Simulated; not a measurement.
# Single-point calculation, with input and output: C2B3

- system: C2B3, multiplicity 2
- method: UKS PBE0-D4/def2-SVP

The geometry comes from this level: PBE0-D4/def2-SVP.

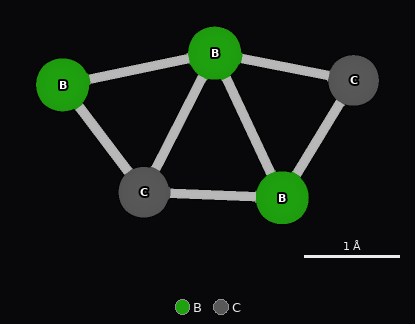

Figure 1. The structure (ball-and-stick view, seen on its broad side). Bond lengths as drawn: B–B 1.65 to 1.68 Å and B–C 1.42 to 1.65 Å.

## The input
```yaml
crystal:
  periodic: [false, false, false]
  atoms:
    - {symbol: B, position_ang: [-0.202875, -1.613853, -0.037333]}
    - {symbol: B, position_ang: [0.708555, 0.839717, 0.023853]}
    - {symbol: B, position_ang: [-0.720619, -0.048794, -0.005013]}
    - {symbol: C, position_ang: [0.820540, -0.627319, -0.009141]}
    - {symbol: C, position_ang: [-0.605601, 1.450260, 0.027623]}
basis:
  gaussian: {orbitals: def2-SVP, initial_orbitals: start.molden}
magnetization: {spin_polarized: true, initial_magnetization: 1}
hamiltonian: {xc: pbe0, dispersion: d4}
output: {orbitals: {seedname: orbitals}}
```

Hardware: 4 threads of Arm Neoverse V2, 23 GiB of memory available, shared host.

Launched with:
```bash
dft run in.yaml --threads 4 --pin off --events-out ev --progress --plain --max-ram 3916MiB
```

## What the program printed
```
Functional definition: PBE0
  name "PBE0"
  cite "Adamo & Barone, J. Chem. Phys. 110, 6158 (1999) doi:10.1063/1.478522"
  cite "Perdew, Burke & Ernzerhof, Phys. Rev. Lett. 77, 3865 (1996) doi:10.1103/PhysRevLett.77.3865"
  parent pbe
  parameter a = 0.25
  parameter kappa = 0.804
  parameter beta = 0.06672455060314922
  exchange = (1 - a)*pbe_x(kappa = kappa, mu = beta*pi^2/3) + a*exact_x
  correlation = pbe_c(beta = beta)
778 factors; their error is unknown
mean field evaluation 1: about -4085.7734 eV, gradient 6.5e-2 eV
mean field evaluation 2: about -4085.7741 eV, gradient 2.3e-4 eV
mean field evaluation 4: about -4085.7741 eV, gradient 2.4e-5 eV
mean field evaluation 8: about -4085.7741 eV, gradient 1.6e-5 eV
mean field evaluation 16: about -4085.6674 eV, gradient 1.6e0 eV
mean field evaluation 32: about -4055.3321 eV, gradient 6.4e1 eV
mean field evaluation 64: about -4085.7741 eV, gradient 2.4e-3 eV
mean field evaluation 96: about -4085.3906 eV, gradient 3.2e0 eV
mean field -4085.88426725 eV, -150.1534773096 hartree, gradient 6.9e-6 eV, S^2 1.374314; 9 other end points of the search recorded, 0 dependent functions left out
reference -4085.88429050 eV, -150.1534781639 hartree; 14, 13 occupied and 56, 57 virtual orbitals, 778 factors
Total energy: -4085.98749759 eV, -150.1572709547 hartree
```

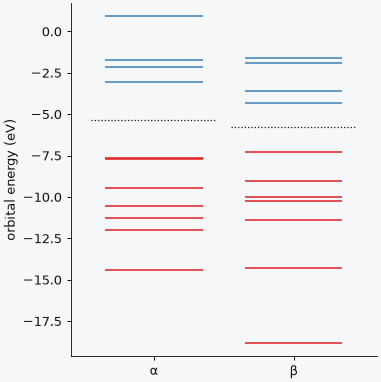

Figure 2. Orbital energies near the frontier for α and β spins; the dotted line parts filled from empty levels, and levels within 0.02 eV of each other stand side by side. α: highest filled −7.64 eV, lowest empty −3.03 eV, 4.61 eV apart; β: highest filled −7.26 eV, lowest empty −4.31 eV, 2.95 eV apart.

## Results in brief

| quantity | value |
| --- | --- |
| outcome | converged |
| total energy | −4085.9875 eV |
| mean-field energy | −4085.8843 eV |
| dispersion energy | −0.1032 eV |
| ⟨S²⟩ | 1.374 |
| SCF solution under orbital rotations | stable |
| HOMO (either spin) | −7.26 eV |
| LUMO (either spin) | −4.31 eV |
| wall time | 3 s (CPU time 11 s) |
| peak memory | 0.16 GiB |

⟨S²⟩ is 1.37 against 0.75 for a pure state: the solution is spin-contaminated.
